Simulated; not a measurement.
# Charge state −1 of H_i (bond centre, by S) in CdS (P6_3mc), part 2 of 2

Wanted: the geometry of H_i (bond centre, by S) at charge −1 in CdS (P6_3mc), and the states that it brings. We take a cell of 72 host atoms with 1 H put in.

Plane-wave PAW DFT, r2SCAN; relaxation and single points of a defect supercell at fixed charge in a uniform background.

So far: The structure; Relaxation, r2SCAN.

### Step 2. Relaxation, r2SCAN (continued)

Level of this step: plane-wave PAW DFT, r2SCAN; relaxation of all atoms of a defect supercell at fixed charge in a uniform background; PAW set soft_1.

Step by step (22 of 29):

| step | energy less that of the first step (eV) | largest force component (eV/Å) |
| --- | --- | --- |
| 1 | 0.0000 | 9.3858 |
| 2 | -2.4983 | 3.5872 |
| 4 | -3.3706 | 0.1303 |
| 5 | -3.3894 | 0.2470 |
| 6 | -3.4556 | 0.5022 |
| 8 | -3.6211 | 0.7697 |
| 9 | -3.7313 | 0.7485 |
| 10 | -3.9747 | 0.8095 |
| 12 | -4.3882 | 0.4032 |
| 13 | -4.4907 | 0.4361 |
| 14 | -4.5628 | 0.2499 |
| 16 | -4.6465 | 0.3934 |
| 17 | -4.6676 | 0.0985 |
| 18 | -4.6817 | 0.0595 |
| 20 | -4.6937 | 0.0608 |
| 21 | -4.7087 | 0.1138 |
| 22 | -4.7569 | 0.2838 |
| 24 | -5.0017 | 0.4782 |
| 25 | -5.1164 | 0.2068 |
| 26 | -5.1723 | 0.1289 |
| 28 | -5.1894 | 0.0415 |
| 29 | -5.1911 | 0.0130 |

Relaxation step 27 was tried and not accepted.

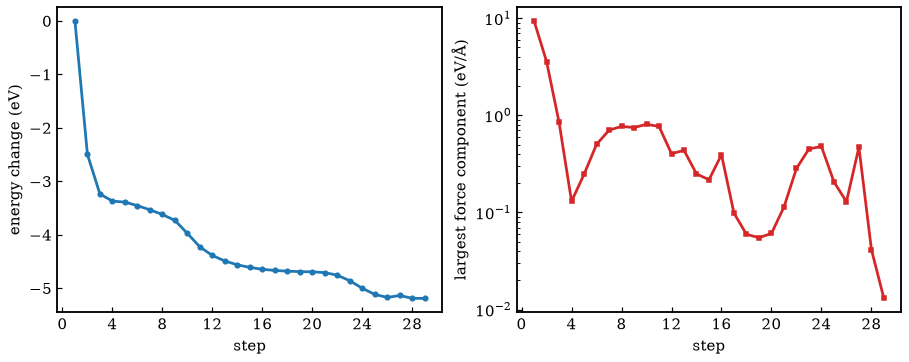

Energy and largest force along the relaxation.

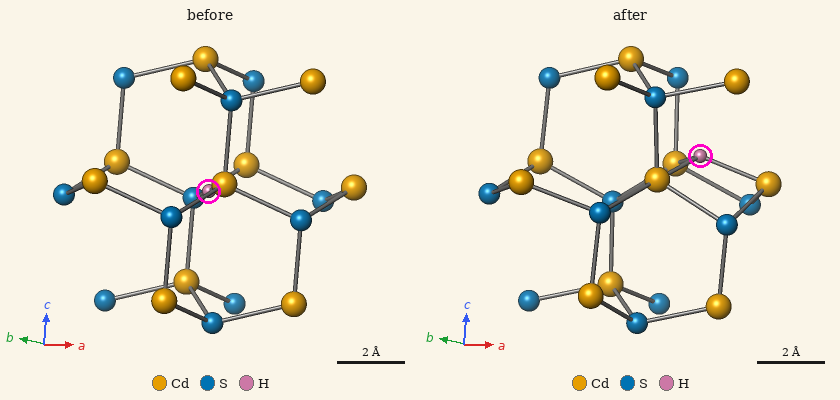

Before and after: the atoms that start within 5 Å of the centre. H73, which moves most, is ringed if it is among them.

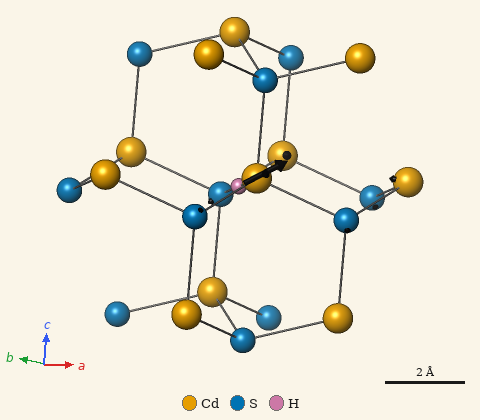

Displacements in the relaxation from the typed sites near the centre, scaled, the mean shift taken out; the longest in the cell stands for 2.30 Å.

The atoms that moved most (Å, from the sites as typed, ahead of the random displacement, the mean shift of all atoms taken out):

| atom | dx | dy | dz | length |
| --- | --- | --- | --- | --- |
| H73 | 2.026 | 0.015 | 1.081 | 2.296 |
| Cd62 | -0.039 | -0.382 | 0.078 | 0.392 |
| Cd30 | 0.304 | 0.205 | 0.080 | 0.375 |
| Cd54 | -0.282 | 0.145 | 0.033 | 0.319 |
| S35 | -0.167 | 0.083 | -0.169 | 0.252 |
| S27 | -0.013 | -0.129 | -0.157 | 0.204 |
| S59 | 0.089 | 0.050 | -0.156 | 0.186 |
| S67 | -0.024 | -0.148 | 0.080 | 0.170 |

The largest force component ends at 0.0130 eV/Å, within the tolerance of 0.02 eV/Å. The energy fell by 5.19 eV, counted from the randomly displaced start.

Neighbours of H73 at the end:

| atom | distance (Å) |
| --- | --- |
| Cd30 | 2.081 |
| Cd62 | 2.090 |
| Cd54 | 2.234 |
| S35 | 3.033 |
| S59 | 3.037 |
| S27 | 3.039 |
| S32 | 3.130 |
| S64 | 3.130 |
| S56 | 3.133 |

### Step 3. Single point

Defect states can disperse in a cell of this size, so the energy is taken again at a 2×2×2 shifted mesh, on the relaxed structure. This run also reports how far each state near the gap is spread.

The sampling is now a 2×2×2 shifted mesh.

qm1.point/input.yaml reads:

```yaml
crystal:
  checkpoint: "../qm1.relax.run"
  host: checkpoint
total_charge: -1
basis:
  ecutwfc: 500
  xc_grid: 2
hamiltonian:
  xc: r2scan
  pseudopotentials: { kind: paw, paw: { folder: soft_1 } }
kpoints:
  mp_grid: { grid: [2, 2, 2], shift: [0.5, 0.5, 0.5] }
scf:
  occupations: { method: fermi_dirac, width: 0.01 }
  max_iter: 80
output:
  forces: true
  eigenvalues: true
  charged_corrections:
    epsilon: [6.29, 6.29, 6.38]
    static_epsilon: [9.82, 9.82, 10.49]
    defect_position: [0.5, 0.333333, 0.46925]
  eigenstates: { localisation: true }
  populations: true
  band_densities: [{ bands: [v1, v1] }, { bands: [c1, c1] }]
  write_density: true
  write_potential: true
  volumetric_format: npy
checkpoint:
  read: "../qm1.relax.run"
  write: "../qm1.point.run"
  compress: false
  write_wavefunctions: false
  write_every: 100000
```

The run is started by

```console
dft run input.yaml --threads 9 --pin off --max-ram 37683MiB --backend cuda --events-out ev --progress --plain --runs-dir out
```

Numbers of over 12 decimals in the logs are rounded to 6 here.

Log:

```text
[...]
crystal.checkpoint: the structure is that of <dir>, a `relax` run, at its step 29: its result, under r2scan at a charge of -1 e; 73 atoms read, 0 with a starting moment; crystal.structure_sha256 for this input is
[...]
GPU FFT provider: cuFFT
GPU libraries: cuBLAS 13.8.2, cuFFT 12.4.0, cuSOLVER 12.3.4
Crystal: 73 atoms, lattice volume = 1829.072 Å³
Basis set: ecut = 500 eV, 46549 PW (Γ), exchange–correlation on 192×192×200 points (8 copies of the dense FFT grid, shifted against one another)
Bands: 563, of which v1, the nominal top of the filled ones, is band 469 counted from 1 (468 counted from 0)
Symmetry: 1 space group operations
[...]
k-points: 4 of 8 (time reversal used)
[...]
Stability of the state it starts from, as read at its close in the unpolarized treatment: not read negative (Ritz values of 1 − χ₀K, real part plus size of imaginary part, from 0.96 to 1.1, by its mixing steps under no symmetry)
[...]
GPU buffer pool allocated for 921600 grid points (all kernels)
[...]
SCF iter   6: F=-330330.864845 eV  HF=-330330.864845 eV  |F-HF|=2.14e-8  |Δ(HF+E_count)|=   9.77e-8  Δρ=1.81e-6  dr2=7.74e-8  dr2_τ=5.43e-9  ethr=1.07e-11  ⟨swp⟩=13.2  Hψ=19469  notcnv=0
SCF 1 converged in 6 iterations: F = -330330.864845 eV  dr2 = 7.74e-8
[...]
SCF converged after 6 iterations
Free energy (F): -330330.864845 eV
[...]
Internal energy: -330330.864845 eV  (E = F + TS)
E sigma→0 (E₀):  -330330.864845 eV
Fermi energy:    7.798494 eV
[...]
--- Forces (eV/Å), atoms counted from 1 ---
  atom   1  Cd    -0.02180012     0.00795530     0.01508822
  atom   2  Cd     0.01755202    -0.00994248     0.02084866
  atom   3  S     -0.01167731    -0.01148071    -0.00055555
  [... 23 atoms left out ...]
  atom  27  S     -0.02054173     0.01517654     0.00471186
  [... 2 atoms left out ...]
  atom  30  Cd    -0.00019948    -0.01145182     0.00641726
  [... 1 atom left out ...]
  atom  32  S      0.02205701    -0.00684820    -0.02988532
  atom  33  Cd    -0.01890304     0.00966563     0.00784161
  [... 1 atom left out ...]
  atom  35  S     -0.00641307     0.00215947    -0.01133979
  [... 1 atom left out ...]
  atom  37  Cd    -0.01874276     0.01020210     0.00969690
  atom  38  Cd     0.01098705    -0.00495414     0.00979337
  [... 23 atoms left out ...]
  atom  62  Cd     0.01092845     0.00407750     0.00854671
  [... 10 atoms left out ...]
  atom  73  H      0.01339496    -0.00571861    -0.00293628
  max |Σ_I F_I| component: 8.00e-3 eV/Å
[...]
F Makov-Payne    = n/a  (the rows are of the electrons' constant alone; dft place-levels tells what screens the charge)
[...]
--- Band table (eV) ---
[...]
[... further k-points left out ...]
--- Löwdin populations: 73 sites ---
  site symbol       q [e]
     0     Cd     18.7100
     1     Cd     18.7043
     2      S      7.0981
  [... 23 atoms left out ...]
    26      S      7.1250
  [... 2 atoms left out ...]
    29     Cd     18.6978
  [... 1 atom left out ...]
    31      S      7.1111
    32     Cd     18.7018
  [... 1 atom left out ...]
    34      S      7.1302
  [... 1 atom left out ...]
    36     Cd     18.7057
    37     Cd     18.7010
  [... 23 atoms left out ...]
    61     Cd     18.6977
  [... 10 atoms left out ...]
    72      H      1.6201
  spilling = 0.007112 (of n_electrons = 938.000000)
--- Band densities, each state counted as filled ---
  window                                       electrons  max residual (eV)  cut levels
  bands: [v1, v1]                               2.000000             3.2e-9           0
  bands: [c1, c1]                               2.000000             1.2e-4           0
```

Wall time 17 s (1 × NVIDIA H100 80GB HBM3 with 9 threads of AMD EPYC 7R13 (Zen 3), shared host); peak memory 4.4 GiB.

In the SCF lines HF is the Harris–Foulkes energy and dr2 the Hartree energy of the density residual, in eV; the loop may stop once dr2 is under the threshold and the program's other checks hold. Hψ counts applications of the Hamiltonian.

Under r2SCAN at a 2×2×2 shifted mesh the largest force component on this structure is 0.03 eV/Å.

States next to the filling edge at the first k-point, on the run's own zero (eigenstates.tsv). The participation number counts the atoms that a state is spread over, of 73; bands count from 0.

| spin | band | energy (eV) | occupation | participation | largest share on | share |
| --- | --- | --- | --- | --- | --- | --- |
| both | 463 | 5.915 | 2.00 | 44.1 | S3 | 0.04 |
| both | 464 | 5.934 | 2.00 | 45.2 | S27 | 0.05 |
| both | 465 | 5.963 | 2.00 | 37.0 | S35 | 0.06 |
| both | 466 | 6.076 | 2.00 | 50.3 | S35 | 0.03 |
| both | 467 | 6.143 | 2.00 | 36.7 | S51 | 0.06 |
| both | 468 | 6.978 | 2.00 | 7.0 | H73 | 0.34 |
| both | 469 | 9.047 | 0.00 | 70.4 | Cd18 | 0.02 |
| both | 470 | 9.579 | 0.00 | 58.7 | Cd66 | 0.03 |
| both | 471 | 9.659 | 0.00 | 57.3 | Cd29 | 0.03 |
| both | 472 | 9.871 | 0.00 | 65.9 | Cd18 | 0.03 |
| both | 473 | 10.125 | 0.00 | 63.0 | Cd62 | 0.04 |

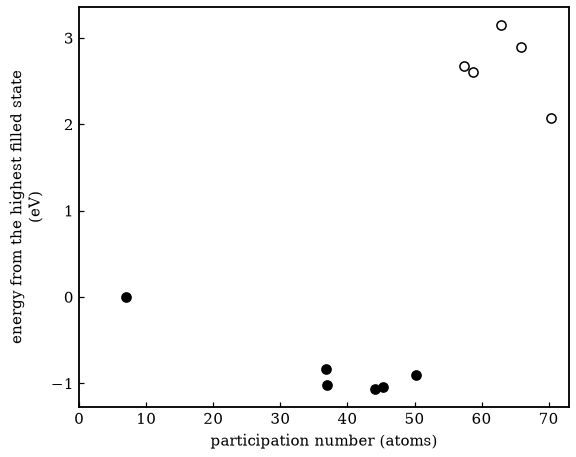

States next to the filling edge at the first k-point: energy against spread. Filled marks are occupied, open marks empty.

Under r2SCAN at the first k-point of a 2×2×2 shifted mesh, the highest filled state is spread over 7 of 73 atoms, and the lowest empty one, 2.07 eV above it, is spread over 70 of 73 atoms.

Löwdin populations of the atoms near the centre, and their excess over far atoms of the same element, which can also hold differences between inequivalent host sites (the log counts sites from 0):

| atom | distance from the centre (Å) | electrons | excess |
| --- | --- | --- | --- |
| Cd30 | 1.15 | 18.698 | -0.007 |
| S35 | 1.42 | 7.130 | 0.007 |
| H73 | 2.29 | 1.620 | - |
| Cd62 | 2.91 | 18.698 | -0.007 |
| S3 | 3.08 | 7.098 | -0.025 |
| Cd38 | 3.28 | 18.701 | -0.004 |
| S32 | 3.28 | 7.111 | -0.012 |
| S27 | 3.32 | 7.125 | 0.002 |

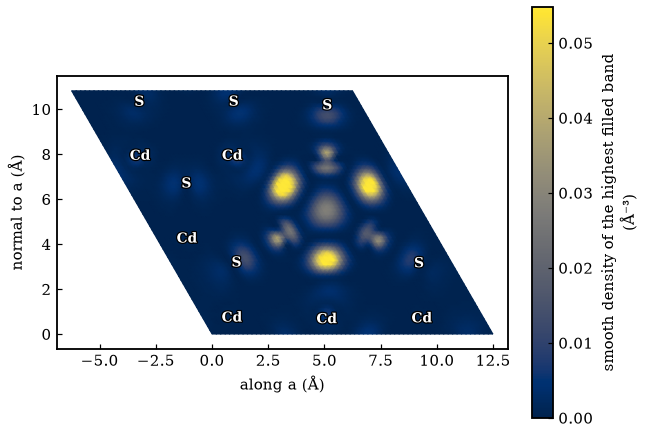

Smooth density of the highest filled band in the ab plane at fractional z = 0.469, through the centre, with atoms of S and Cd within 0.45 Å of it.

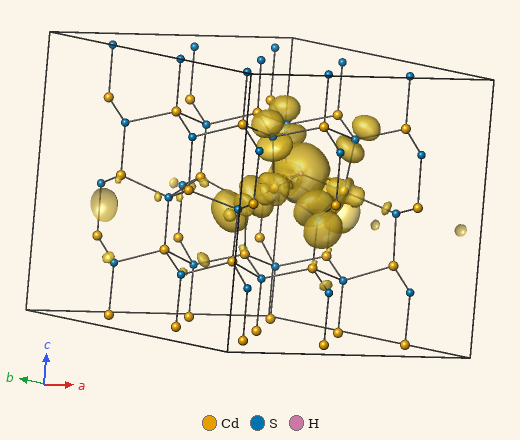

Surface of smooth density of the highest filled band = 0.0068 Å⁻³, which holds about 70 % of the integral of its size. H lies hidden behind other atoms in this view.

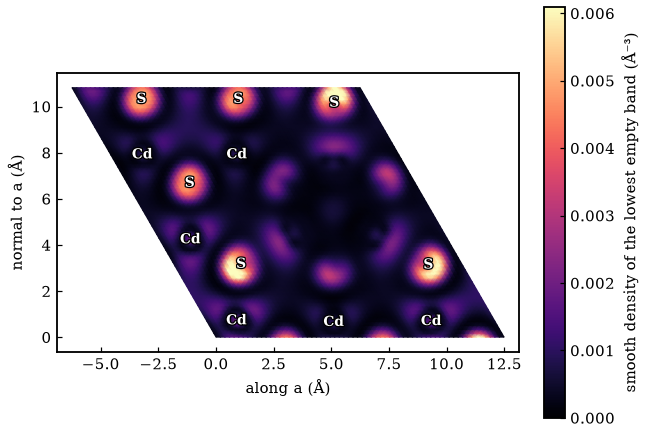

Smooth density of the lowest empty band in the ab plane at fractional z = 0.469, through the centre, with atoms of S and Cd within 0.45 Å of it.

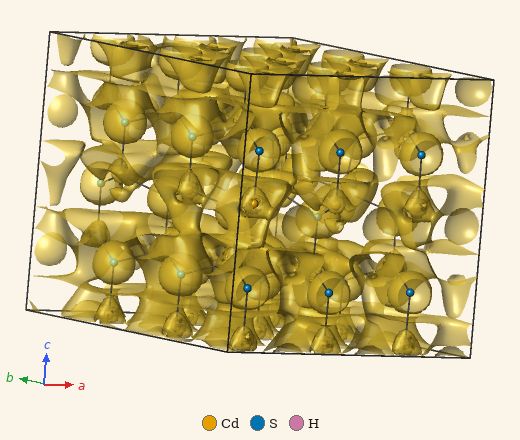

Surface of smooth density of the lowest empty band = 9.3e-4 Å⁻³, which holds about 70 % of the integral of its size. H lies hidden behind other atoms in this view.

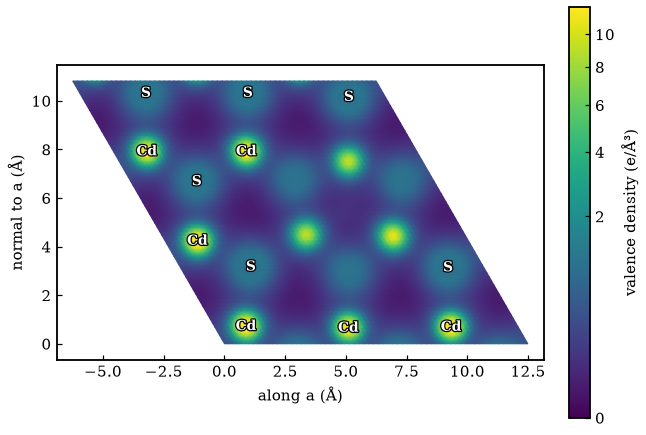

Valence density in the ab plane at fractional z = 0.469, through the centre, with atoms of S and Cd within 0.45 Å of it. It is the smooth field of the valence electrons, not physical close to the nuclei. The colour scale is stretched toward low values.

From the caveats of place-levels on the r2SCAN run of this state at a 2×2×2 shifted mesh, each cut to its opening words:

- charge −1: its displacements don't fall off away from the defect: farther atoms stand 0.056 Å off the host's places

### Step 4. What came out

```
charge                                                                 : −1
total moment                                                           : none, the run has no spin polarisation
energy gained in the first finished relaxation of this state as set up : 5.19 eV, from the start as set up
largest displacement from the places given at the start                : 2.30 Å
neighbours of H73                                                      : Cd 2.08, Cd 2.09, Cd 2.23, S 3.03, S 3.04, S 3.04 Å
highest filled state at the first k-point                              : spread over 7 of 73 atoms
lowest empty state at the first k-point                                : 2.07 eV above it, spread over 70 of 73 atoms
```

In words: At charge −1 the cell relaxes by 5.19 eV from its start (a figure that depends in part on that start) in its first finished relaxation; after the last one (r2SCAN) atoms stand up to 2.30 Å from the places given at the start; at the first k-point the highest filled state is spread over 7 of 73 atoms and the lowest empty one lies 2.07 eV above it. place-levels (r2SCAN) holds charge −1 at 0 μB, and puts (0/−1) at 1.19 eV (with band filling) (no change of the lowest state) above the valence top, with a gap of 1.63 eV. The energy fell by 5.191 eV from the randomly displaced start; against the sites as typed, H73 ends farthest off, by 2.30 Å, once the mean shift is taken out. H73 ends 2.29 Å from where it was put, so the defect's name tells the start alone. Against a neutral run at the same places, place-levels reads the difference in charge as narrow (1.51 Å where it is widest against the cell, wide from 1.87 Å); the carrier so read can be that of either run. What this leaves open: r2SCAN makes the gap too small and tends to spread out bound carriers; spin–orbit coupling, which can matter with heavy atoms, is left out.

[Logs are printed without paths, hosts, clocks, repeated set-up lines and the standing remarks that a program may print on its own settings, such as how far it seeks lower states.]

[Hosts, paths, dates, database ids (printed as entryN), source tags and the programs' standing remarks are cut or masked in the printed files.]

[A defect's name tells the site on which it was built; relaxed atoms can leave that site.]

[For some hosts the program warned that the k-mesh of the response run may be too coarse for force constants and the static dielectric constant; such warnings are not shown here.]
